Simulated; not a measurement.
# MgF2 (P4_2/mnm): Cs_Mg, q = 0

How does the lattice of MgF2 (P4_2/mnm) respond to Cs_Mg at charge 0, and which states lie at the filling edge? The model is a cell of 72 host atoms with 1 Mg taken out and 1 Cs put in.

Main program and level: unnamed code; plane-wave PAW DFT, PBEsol; relaxation and single points of a defect supercell.

## 1. The starting structure

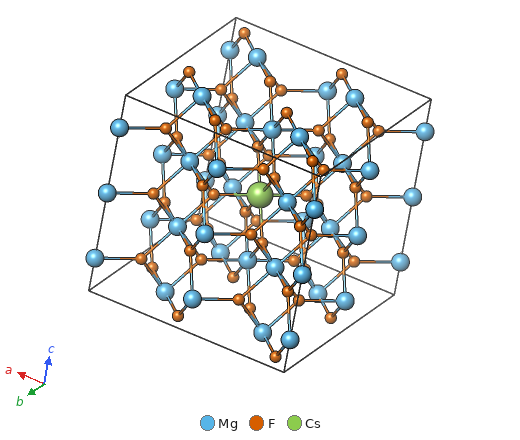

Start, viewed from a free direction; magnesium blue, fluorine orange, caesium green. Some periodic images of atoms are drawn too.

The cell holds 72 atoms: 23 Mg, 48 F and 1 Cs. Cell: a = 9.279 Å, b = 9.279 Å, c = 9.191 Å, α = 90.0°, β = 90.0°, γ = 90.0°. It derives from MgF2 (space group P4_2/mnm). Nearest the centre at fractional (0.500, 0.500, 0.667): Cs68 at 0.00 Å, F15 at 1.99 Å, F71 at 1.99 Å, F48 at 2.00 Å, F28 at 2.00 Å, F54 at 2.00 Å, F34 at 2.00 Å, Mg62 at 3.06 Å.

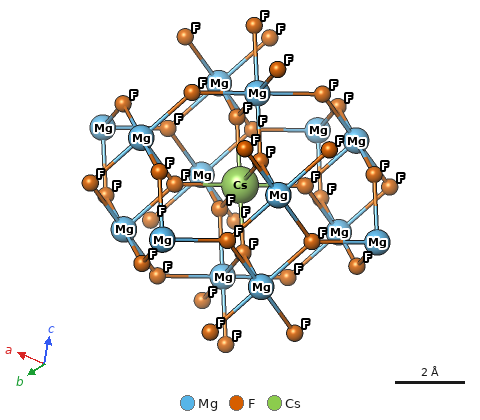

The atoms within 5 Å of the centre.

Structure file:

```xyz
72
Lattice="9.2787 0.0000 0.0000 0.0000 9.2787 0.0000 0.0000 0.0000 9.1909" Properties=species:S:1:pos:R:3 pbc="T T T"
Mg    2.3197    2.3197    1.5318
Mg    0.0000    0.0000    0.0000
F     3.2315    3.2315    0.0000
F     3.7276    0.9118    1.5318
F     1.4079    1.4079    0.0000
F     0.9118    3.7276    1.5318
Mg    2.3197    2.3197    4.5955
Mg    0.0000    0.0000    3.0636
F     3.2315    3.2315    3.0636
F     3.7276    0.9118    4.5955
F     1.4079    1.4079    3.0636
F     0.9118    3.7276    4.5955
Mg    2.3197    2.3197    7.6591
Mg    0.0000    0.0000    6.1273
F     3.2315    3.2315    6.1273
F     3.7276    0.9118    7.6591
F     1.4079    1.4079    6.1273
F     0.9118    3.7276    7.6591
Mg    2.3197    6.9591    1.5318
Mg    0.0000    4.6394    0.0000
F     3.2315    7.8709    0.0000
F     3.7276    5.5512    1.5318
F     1.4079    6.0472    0.0000
F     0.9118    8.3669    1.5318
Mg    2.3197    6.9591    4.5955
Mg    0.0000    4.6394    3.0636
F     3.2315    7.8709    3.0636
F     3.7276    5.5512    4.5955
F     1.4079    6.0472    3.0636
F     0.9118    8.3669    4.5955
Mg    2.3197    6.9591    7.6591
Mg    0.0000    4.6394    6.1273
F     3.2315    7.8709    6.1273
F     3.7276    5.5512    7.6591
F     1.4079    6.0472    6.1273
F     0.9118    8.3669    7.6591
Mg    6.9591    2.3197    1.5318
Mg    4.6394    0.0000    0.0000
F     7.8709    3.2315    0.0000
F     8.3669    0.9118    1.5318
F     6.0472    1.4079    0.0000
F     5.5512    3.7276    1.5318
Mg    6.9591    2.3197    4.5955
Mg    4.6394    0.0000    3.0636
F     7.8709    3.2315    3.0636
F     8.3669    0.9118    4.5955
F     6.0472    1.4079    3.0636
F     5.5512    3.7276    4.5955
Mg    6.9591    2.3197    7.6591
Mg    4.6394    0.0000    6.1273
F     7.8709    3.2315    6.1273
F     8.3669    0.9118    7.6591
F     6.0472    1.4079    6.1273
F     5.5512    3.7276    7.6591
Mg    6.9591    6.9591    1.5318
Mg    4.6394    4.6394    0.0000
F     7.8709    7.8709    0.0000
F     8.3669    5.5512    1.5318
F     6.0472    6.0472    0.0000
F     5.5512    8.3669    1.5318
Mg    6.9591    6.9591    4.5955
Mg    4.6394    4.6394    3.0636
F     7.8709    7.8709    3.0636
F     8.3669    5.5512    4.5955
F     6.0472    6.0472    3.0636
F     5.5512    8.3669    4.5955
Mg    6.9591    6.9591    7.6591
Cs    4.6394    4.6394    6.1273
F     7.8709    7.8709    6.1273
F     8.3669    5.5512    7.6591
F     6.0472    6.0472    6.1273
F     5.5512    8.3669    7.6591
```

Screening for the image-charge correction: ε∞ = (2.03, 2.03, 2.06), ε0 = (5.73, 5.73, 4.84), from a response run on this crystal (DFPT, PBEsol) at that run's own cell.

The cell's shortest repeat is 9.2 Å.

Spin is on, and the cell's moment is fixed at 1 μB.

## 2. Geometry, PBEsol

Each atom starts 0.05 Å or so off its site in a random direction: a symmetric start keeps its symmetry, and would miss off-centre moves and Jahn–Teller distortions. Forces are taken at one point at (¼, ¼, ¼). The electron count is odd, so at least one spin is unpaired; this run locks the moment at 1 μB.

Contents of q0_M1.relax/input.yaml:

```yaml
crystal:
  lattice:
    - [4.63936861, 0.0, 0.0]
    - [0.0, 4.63936861, 0.0]
    - [0.0, 0.0, 3.06364118]
  atoms:
    - { symbol: Mg, position: [0.5, 0.5, 0.5] }
    - { symbol: Mg, position: [0.0, 0.0, 0.0] }
    - { symbol: F, position: [0.69653738, 0.69653738, 0.0] }
    - { symbol: F, position: [0.80346262, 0.19653738, 0.5] }
    - { symbol: F, position: [0.30346262, 0.30346262, 0.0] }
    - { symbol: F, position: [0.19653738, 0.80346262, 0.5] }
  supercell: [2, 2, 3]
  defects: [{ substitution: { at: 67, symbol: Cs } }]
basis:
  ecutwfc: 420
  xc_grid: 2
hamiltonian:
  xc: pbesol
  pseudopotentials: { kind: paw, paw: { folder: soft_1 }, xc_functional: pbe }
kpoints:
  mp_grid: { grid: [1, 1, 1], shift: [0.25, 0.25, 0.25] }
magnetization:
  spin_polarized: true
  initial_magnetization: 1
  spin_locking: { lock_magnetization: hard }
scf:
  occupations: { method: fixed }
  max_iter: 60
output:
  forces: true
  charged_corrections: { epsilon: [2.03, 2.03, 2.06], static_epsilon: [5.73, 5.73, 4.84] }
relax:
  f_tol: 0.02
  max_steps: 80
  random_displacement: { amplitude: 0.05, seed: 4218 }
checkpoint:
  write: "../q0_M1.relax.run"
  compress: false
  write_wavefunctions: true
  write_every: 100000
```

Started as:

```
dft run input.yaml --threads 4 --pin off --max-ram 15073MiB --backend cpu --events-out ev --progress --plain --runs-dir out
```

Numbers of over 12 decimals in the logs are rounded to 6 here.

Output:

```text
[... repeated set-up lines and file paths are left out, and long positions are rounded to six places ...]
Engine: dft, aarch64-unknown-linux-gnu
Pseudopotentials: kind: paw
Pseudopotential: Mg, paw, valence charge 10, recommended cutoff 420 eV (normal), soft_1/Mg.paw
Pseudopotential: F, paw, valence charge 7, recommended cutoff 420 eV (normal), soft_1/F.paw
Pseudopotential: Cs, paw, valence charge 9, recommended cutoff 420 eV (normal), soft_1/Cs.paw
Functional definition: PBEsol
  exchange = pbesol_x
  correlation = pbesol_c
Crystal: 72 atoms, lattice volume = 791.292 Å³
Basis set: ecut = 420 eV, 15483 PW (Γ), exchange–correlation on 128×128×128 points (8 copies of the dense FFT grid, shifted against one another)
Bands: 360, of which v1, the nominal top of the filled ones, is band 288 counted from 1 (287 counted from 0)
Symmetry: 1 space group operations
k-points: 1
Non-local potential: Mg, projectors of the file, l = 0: 3, l = 1: 2, l = 2: 1
Non-local potential: F, projectors of the file, l = 0: 2, l = 1: 2, l = 2: 1
Non-local potential: Cs, projectors of the file, l = 0: 3, l = 1: 2, l = 2: 2, l = 3: 2
PAW form: soft (Blöchl's): semilocal exchange-correlation on the pseudo side does not see the compensation charge
PAW frozen core: Mg, regenerated for the run's functional, and the local potential with it (the file was generated under x = pbe(κ = 0.804, μ = 0.219515), c = pbe(β = 0.066725))
PAW frozen core: F, regenerated for the run's functional, and the local potential with it (the file was generated under x = pbe(κ = 0.804, μ = 0.219515), c = pbe(β = 0.066725))
PAW frozen core: Cs, regenerated for the run's functional, and the local potential with it (the file was generated under x = pbe(κ = 0.804, μ = 0.219515), c = pbe(β = 0.066725))
PAW one-centre angular grid: Mg, 110 points (default); XC on 64 Gauss nodes
PAW one-centre angular grid: F, 110 points (default); XC on 64 Gauss nodes
PAW one-centre angular grid: Cs, 194 points (default); XC on 64 Gauss nodes
Initial density: superposition of atomic densities (chi_scale 0.1, normalization cell, long waves kept (reshape's long-wave potential 0.07 eV rms))
Starting moments: Σ|m| = 1 μB on 72 of 72 sites
Initial wavefunctions: pseudopotential atomic-orbital guess
Functional: x = pbesol(κ = 0.804, μ = 0.123457), c = pbesol(β = 0.046)
SCF iter   1: F=—  HF=-88110.264273 eV  |F-HF|=—  |Δ(HF+E_count)|=         —  Δρ=5.88e-2 (↑5.78e-2 ↓5.88e-2)  dr2=7.45e1  dr2_m=2.79e-1  M=1.000 μB ∫|m|=1.079 μB  β_m=0.30  ethr=3.10e-3  ⟨swp⟩=5.0  Hψ=2134  notcnv=0  defer=136
preconditioner: auto → Resta (q_TF=auto, 2.587 Å⁻¹)  ε∞=3.0  [insulator: Δε(μ)=0.186 eV  Ē_g=18.222 eV  n_scr=250 (ndim 8)  ℏωp=26.0 eV  f_vac=0.002  ε∞_Penn≈3.0]
spin=Collinear: Resta preconditioning applied to the charge; magnetization (m = ρ↑ − ρ↓) channel mixes plain (no charge-response kernel on spin).
SCF iter   2: F=—  HF=-88093.049073 eV  |F-HF|=—  |Δ(HF+E_count)|=    1.72e1  Δρ=3.46e-2 (↑3.37e-2 ↓3.46e-2)  dr2=2.94e1  dr2_m=1.44e-1  M=1.000 μB ∫|m|=1.072 μB  β_m=0.50  ethr=3.10e-3  ⟨swp⟩=2.5  Hψ=1307  notcnv=0  defer=136
SCF iter   3: F=—  HF=-88084.927490 eV  |F-HF|=—  |Δ(HF+E_count)|=    8.12e0  Δρ=1.02e-2 (↑9.62e-3 ↓1.02e-2)  dr2=3.55e0  dr2_m=2.46e-2  M=1.000 μB ∫|m|=1.069 μB  β_m=0.62  ethr=3.10e-3  ⟨swp⟩=2.5  Hψ=1308  notcnv=0  defer=140
SCF iter   4: F=—  HF=-88084.178656 eV  |F-HF|=—  |Δ(HF+E_count)|=   7.49e-1  Δρ=1.12e-2 (↑2.51e-3 ↓1.12e-2)  dr2=9.34e-1  dr2_m=1.96e-1  M=1.000 μB ∫|m|=1.064 μB  β_m=0.62  ethr=6.17e-4  ⟨swp⟩=2.5  Hψ=1209  notcnv=0  defer=139
SCF iter   5: F=—  HF=-88084.209547 eV  |F-HF|=—  |Δ(HF+E_count)|=   3.09e-2  Δρ=5.88e-3 (↑2.44e-3 ↓5.88e-3)  dr2=3.40e-1  dr2_m=3.50e-2  M=1.000 μB ∫|m|=1.069 μB  β_m=0.55  ethr=1.62e-4  ⟨swp⟩=2.5  Hψ=1165  notcnv=0  defer=140
SCF iter   6: F=—  HF=-88084.171985 eV  |F-HF|=—  |Δ(HF+E_count)|=   3.76e-2  Δρ=4.26e-3 (↑7.87e-4 ↓4.26e-3)  dr2=1.19e-1  dr2_m=2.90e-2  M=1.000 μB ∫|m|=1.070 μB  β_m=0.63  ethr=5.91e-5  ⟨swp⟩=2.0  Hψ=979  notcnv=0  defer=141
SCF iter   7: F=—  HF=-88084.169151 eV  |F-HF|=—  |Δ(HF+E_count)|=   2.83e-3  Δρ=2.86e-3 (↑3.92e-4 ↓2.86e-3)  dr2=5.18e-2  dr2_m=1.37e-2  M=1.000 μB ∫|m|=1.071 μB  β_m=0.81  ethr=2.07e-5  ⟨swp⟩=2.0  Hψ=785  notcnv=0  defer=141
SCF iter   8: F=—  HF=-88084.164360 eV  |F-HF|=—  |Δ(HF+E_count)|=   4.79e-3  Δρ=9.20e-4 (↑1.81e-4 ↓9.20e-4)  dr2=5.44e-3  dr2_m=1.63e-3  M=1.000 μB ∫|m|=1.073 μB  β_m=0.91  ethr=9.01e-6  ⟨swp⟩=3.0  Hψ=936  notcnv=0  defer=141
SCF iter   9: F=—  HF=-88084.165881 eV  |F-HF|=—  |Δ(HF+E_count)|=   1.52e-3  Δρ=4.53e-4 (↑2.10e-4 ↓4.53e-4)  dr2=1.83e-3  dr2_m=2.49e-4  M=1.000 μB ∫|m|=1.073 μB  β_m=0.77  ethr=9.46e-7  ⟨swp⟩=2.5  Hψ=1117  notcnv=0  defer=141
SCF iter  10: F=—  HF=-88084.165630 eV  |F-HF|=—  |Δ(HF+E_count)|=   2.50e-4  Δρ=3.82e-4 (↑8.36e-5 ↓3.82e-4)  dr2=8.01e-4  dr2_m=2.71e-4  M=1.000 μB ∫|m|=1.074 μB  β_m=0.69  ethr=3.18e-7  ⟨swp⟩=2.5  Hψ=1163  notcnv=0  defer=141
SCF iter  11: F=—  HF=-88084.165590 eV  |F-HF|=—  |Δ(HF+E_count)|=   3.99e-5  Δρ=2.05e-4 (↑2.71e-5 ↓2.05e-4)  dr2=2.18e-4  dr2_m=8.60e-5  M=1.000 μB ∫|m|=1.074 μB  β_m=0.72  ethr=1.39e-7  ⟨swp⟩=2.5  Hψ=927  notcnv=0  defer=141
SCF iter  12: F=—  HF=-88084.165567 eV  |F-HF|=—  |Δ(HF+E_count)|=   2.31e-5  Δρ=4.37e-5 (↑9.50e-6 ↓4.37e-5)  dr2=9.22e-6  dr2_m=4.28e-6  M=1.000 μB ∫|m|=1.074 μB  β_m=0.86  ethr=1.74e-9  ⟨swp⟩=3.0  Hψ=2617  notcnv=0
SCF iter  13: F=—  HF=-88084.165569 eV  |F-HF|=—  |Δ(HF+E_count)|=   1.45e-6  Δρ=1.77e-5 (↑6.12e-6 ↓1.77e-5)  dr2=2.18e-6  dr2_m=5.27e-7  M=1.000 μB ∫|m|=1.074 μB  β_m=0.82  ethr=1.60e-9  ⟨swp⟩=3.5  Hψ=1890  notcnv=0
SCF iter  14: F=-88084.165568 eV  HF=-88084.165569 eV  |F-HF|=1.14e-7  |Δ(HF+E_count)|=   1.68e-7  Δρ=5.77e-6 (↑2.86e-6 ↓5.77e-6)  dr2=2.72e-7  dr2_m=4.99e-8  M=1.000 μB ∫|m|=1.074 μB  ethr=3.80e-10  ⟨swp⟩=3.5  Hψ=1645  notcnv=0
SCF 1 converged in 14 iterations: F = -88084.165568 eV  dr2 = 2.72e-7
  greatest PAW one-centre occupation: 1.000 electrons in one spin orbital (limit 2), on the Mg atom at site 61 (counted from 0), in its partial waves of l = 0
relax step   1: F+E_penalty+E_count = -88084.16556845 eV  Δ(F+E_penalty+E_count) = +0.000e0 eV  max|allowed force component| = 9.209e0 eV/Å  Δτ_max = 0.0000 Å  (14 SCF iters, dr2 threshold 1.00e-5 eV, accepted)
[... the SCF cycles and remarks between the steps are left out from here to the last step ...]
relax step   2: F+E_penalty+E_count = -88092.01236814 eV  Δ(F+E_penalty+E_count) = -7.847e0 eV  max|allowed force component| = 3.635e0 eV/Å  Δτ_max = 0.1948 Å  (7 SCF iters, dr2 threshold 1.00e-4 eV, accepted)
[...]
relax step   8: F+E_penalty+E_count = -88096.12197451 eV  Δ(F+E_penalty+E_count) = -3.899e-2 eV  max|allowed force component| = 1.727e-1 eV/Å  Δτ_max = 0.1000 Å  (11 SCF iters, accepted)
relax step   9: F+E_penalty+E_count = -88096.12789620 eV  Δ(F+E_penalty+E_count) = -5.922e-3 eV  max|allowed force component| = 4.626e-2 eV/Å  Δτ_max = 0.0553 Å  (8 SCF iters, dr2 threshold 1.96e-5 eV, accepted)
relax step  10: F+E_penalty+E_count = -88096.12777069 eV  Δ(F+E_penalty+E_count) = +1.255e-4 eV  max|allowed force component| = 3.826e-2 eV/Å  Δτ_max = 0.0422 Å  (9 SCF iters, rejected (line search))
relax step  11: F+E_penalty+E_count = -88096.12789642 eV  Δ(F+E_penalty+E_count) = -2.156e-7 eV  max|allowed force component| = 4.623e-2 eV/Å  Δτ_max = 0.0000 Å  (9 SCF iters, accepted)
relax step  12: F+E_penalty+E_count = -88096.12776783 eV  Δ(F+E_penalty+E_count) = +1.286e-4 eV  max|allowed force component| = 3.863e-2 eV/Å  Δτ_max = 0.0420 Å  (9 SCF iters, rejected (line search))
SCF iter   1: F=—  HF=-88096.126830 eV  |F-HF|=—  |Δ(HF+E_count)|=         —  Δρ=7.72e-4 (↑3.72e-4 ↓7.72e-4)  dr2=2.56e-3  dr2_m=1.08e-3  M=1.000 μB ∫|m|=1.085 μB  β_m=0.30  ethr=4.60e-6  ⟨swp⟩=5.0  Hψ=1379  notcnv=0  defer=141
SCF iter   2: F=—  HF=-88096.126837 eV  |F-HF|=—  |Δ(HF+E_count)|=   7.14e-6  Δρ=5.08e-4 (↑2.73e-4 ↓5.08e-4)  dr2=1.07e-3  dr2_m=4.97e-4  M=1.000 μB ∫|m|=1.085 μB  β_m=0.52  ethr=4.46e-7  ⟨swp⟩=1.5  Hψ=964  notcnv=0  defer=141
SCF iter   3: F=—  HF=-88096.127118 eV  |F-HF|=—  |Δ(HF+E_count)|=   2.81e-4  Δρ=4.14e-4 (↑1.21e-4 ↓4.14e-4)  dr2=1.37e-3  dr2_m=2.50e-4  M=1.000 μB ∫|m|=1.085 μB  β_m=0.43  ethr=1.87e-7  ⟨swp⟩=2.0  Hψ=1090  notcnv=0  defer=136
SCF iter   4: F=—  HF=-88096.126993 eV  |F-HF|=—  |Δ(HF+E_count)|=   1.25e-4  Δρ=3.30e-5 (↑3.30e-5 ↓2.59e-5)  dr2=9.72e-6  dr2_m=1.23e-6  M=1.000 μB ∫|m|=1.085 μB  β_m=0.56  ethr=1.87e-7  ⟨swp⟩=2.0  Hψ=976  notcnv=0  defer=136
SCF iter   5: F=—  HF=-88096.128835 eV  |F-HF|=—  |Δ(HF+E_count)|=   1.84e-3  Δρ=2.19e-5 (↑1.25e-5 ↓2.19e-5)  dr2=5.16e-6  dr2_m=4.87e-7  M=1.000 μB ∫|m|=1.085 μB  β_m=0.53  ethr=1.69e-9  ⟨swp⟩=2.5  Hψ=1110  notcnv=0  defer=136
SCF iter   6: F=—  HF=-88096.128835 eV  |F-HF|=—  |Δ(HF+E_count)|=   4.42e-9  Δρ=1.17e-5 (↑4.46e-6 ↓1.17e-5)  dr2=1.37e-6  dr2_m=1.52e-7  M=1.000 μB ∫|m|=1.085 μB  β_m=0.47  ethr=8.97e-10  ⟨swp⟩=2.0  Hψ=975  notcnv=0  defer=136
SCF iter   7: F=—  HF=-88096.128835 eV  |F-HF|=—  |Δ(HF+E_count)|=   4.69e-8  Δρ=2.91e-6 (↑1.99e-6 ↓2.91e-6)  dr2=1.31e-7  dr2_m=7.32e-9  M=1.000 μB ∫|m|=1.085 μB  β_m=0.54  ethr=2.39e-10  ⟨swp⟩=2.0  Hψ=975  notcnv=0  defer=136
iter 8 did not close the SCF: its close was put off for a magnetic moment that had not settled (scf_convergence_deferred on its scf_iter line)
SCF iter   8: F=-88096.128835 eV  HF=-88096.128835 eV  |F-HF|=9.98e-9  |Δ(HF+E_count)|=   4.50e-8  Δρ=1.14e-6 (↑1.02e-6 ↓1.14e-6)  dr2=2.56e-8  dr2_m=9.16e-10  M=1.000 μB ∫|m|=1.085 μB  β_m=0.67  ethr=1.74e-11  ⟨swp⟩=3.0  Hψ=1728  notcnv=0
SCF iter   9: F=-88096.128835 eV  HF=-88096.128835 eV  |F-HF|=1.46e-10  |Δ(HF+E_count)|=   1.47e-8  Δρ=3.76e-7 (↑3.10e-7 ↓3.76e-7)  dr2=2.52e-9  dr2_m=9.24e-11  M=1.000 μB ∫|m|=1.085 μB  ethr=4.45e-12  ⟨swp⟩=1.0  Hψ=1703  notcnv=0
SCF 13 converged in 9 iterations: F = -88096.128835 eV  dr2 = 2.52e-9
relax step  13: F+E_penalty+E_count = -88096.12883463 eV  Δ(F+E_penalty+E_count) = -9.382e-4 eV  max|allowed force component| = 7.086e-3 eV/Å  Δτ_max = 0.0206 Å  (9 SCF iters, accepted)
NSCF: frozen V_eff on 1 k-points
the band table was solved once a step of the walk had ended and its energy, with any forces and stress, was formed, with the checks that follow a solve (2950 applications of the Hamiltonian). They found nothing against the state; [...]
SCF converged after 9 iterations
Stability checked in part: among states of this total moment the steps that led to this state did not find it unstable. No probe was made; neither looks for a lower state of another moment (fixed_total_moment; see scf.lower_state_search)
Magnetization: 1.0000 μB (288.0000 up, 287.0000 down)
Absolute magnetization: 1.0837 μB (∫|ρ↑−ρ↓|, with the PAW one-centre terms)
Spin contamination: 0.0009 ħ² per cell (⟨S²⟩ above its minimum at these occupations)
Per-site moments (μB) at R_I (Å): [(-8.126562943712936e-6, 0.811972), (5.914054243496819e-6, 0.810967), (2.1774204191689048e-5, 0.829230), [... 69 left out ...]
Free energy (F): -88096.128835 eV
Harris-Foulkes:  -88096.128835 eV  (|F-HF|=1.46e-10)
Internal energy: -88096.128835 eV  (E = F + TS)
E sigma→0 (E₀):  -88096.128835 eV
Fermi energy:    3.100535 (↑ 3.046705, ↓ 3.100535) eV
--- Per-component energies (eV) ---
  E_band       = -9400.652918
  E_kinetic    = 11339.192590
  E_local      = -65439.990555  (includes V_loc(G=0)·N_el)
  E_nonlocal   = 8719.520088
  E_hartree    = 23064.133292
  E_xc         = -4465.517898
  E_vxc        = -5675.699316  (∫ρ·V_xc dr)
  E_paw        = -21159.777856  (= ΣΔE_a)
  E_vpaw       = -4471.971754  (= ΣTr[D̂ρ^β])
  E_aug_tail   = 0.028965  (compensation charges beyond the density's cutoff)
  E_ewald      = -40157.252707
  E_core_change = 3.535245  (= ΣΔE_core)
  E_smearing   = -0.000000  (= −TS)
  E_closure    = 0.000000  (closes the sum)
  Σ components = -88096.128835   (vs F -88096.128835, Δ=0.00e0)
--- Forces (eV/Å), atoms counted from 1 ---
  atom   1  Mg    -0.00156049     0.00009433     0.00144669
  atom   2  Mg     0.00157998     0.00023063     0.00134993
  [... 12 atoms left out ...]
  atom  15  F     -0.00230791    -0.00272211     0.00420116
  [... 12 atoms left out ...]
  atom  28  F     -0.00098938     0.00140082     0.00054604
  [... 4 atoms left out ...]
  atom  33  F      0.00021055     0.00033735    -0.00081103
  atom  34  F      0.00014151    -0.00180589    -0.00302470
  [... 13 atoms left out ...]
  atom  48  F      0.00314552    -0.00219947     0.00308636
  [... 5 atoms left out ...]
  atom  54  F      0.00029956    -0.00130330    -0.00224918
  [... 1 atom left out ...]
  atom  56  Mg    -0.00237169     0.00284444     0.00225772
  [... 5 atoms left out ...]
  atom  62  Mg    -0.00265111     0.00183622    -0.00708631
  [... 5 atoms left out ...]
  atom  68  Cs    -0.00384523     0.00624555     0.00295593
  [... 2 atoms left out ...]
  atom  71  F      0.00146730     0.00178566    -0.00312630
  [... 1 atom left out ...]
  max |Σ_I F_I| component: 1.81e-5 eV/Å
--- Band table (eV) ---
  k-point 0 ↑: bands = ["-68.1774", "-68.1715", "-68.0134", "-68.0110", [... 352 left out ...] "18.1059", "18.1672", "18.2414", "18.2641"]
  k-point 0 ↓: bands = ["-68.1778", "-68.1718", "-68.0134", "-68.0110", [... 352 left out ...] "18.1111", "18.1715", "18.2509", "18.2737"]
--- Relaxed structure (13 steps of the walk, 10 accepted, 0 SCFs on fresh bases) ---
  F+E_penalty+E_count = -88096.12883463 eV   max|allowed force component| = 7.086e-3 eV/Å
  atoms:
    - { symbol: Mg, position: [0.254298, 0.248611, 0.163194] }
    - { symbol: Mg, position: [-0.001456, 0.003627, 0.002313] }
    [... 12 atoms left out ...]
    - { symbol: F, position: [0.348268, 0.301245, 0.659646] }
    [... 12 atoms left out ...]
    - { symbol: F, position: [0.361250, 0.599639, 0.437578] }
    [... 4 atoms left out ...]
    - { symbol: F, position: [0.346364, 0.844234, 0.664669] }
    - { symbol: F, position: [0.401132, 0.639701, 0.895633] }
    [... 13 atoms left out ...]
    - { symbol: F, position: [0.603702, 0.393299, 0.474401] }
    [... 5 atoms left out ...]
    - { symbol: F, position: [0.607390, 0.396549, 0.859100] }
    [... 1 atom left out ...]
    - { symbol: Mg, position: [0.507769, 0.497439, 0.009603] }
    [... 5 atoms left out ...]
    - { symbol: Mg, position: [0.502747, 0.492546, 0.323661] }
    [... 5 atoms left out ...]
    - { symbol: Cs, position: [0.459122, 0.539770, 0.666983] }
    [... 2 atoms left out ...]
    - { symbol: F, position: [0.697458, 0.652246, 0.672884] }
    [... 1 atom left out ...]
```

The job ended after 5.9 min (4 threads of Arm Neoverse V2, shared host; peak memory 3.2 GiB; 23 min of CPU time).

[end of part 1 of 2]

[Logs are printed without paths, hosts, clocks, repeated set-up lines and the standing remarks that a program may print on its own settings, such as how far it seeks lower states.]

[Hosts, paths, dates, database ids (printed as entryN), source tags and the programs' standing remarks are cut or masked in the printed files.]

[A defect's name tells the site on which it was built; relaxed atoms can leave that site.]

[For some hosts the program warned that the k-mesh of the response run may be too coarse for force constants and the static dielectric constant; such warnings are not shown here.]
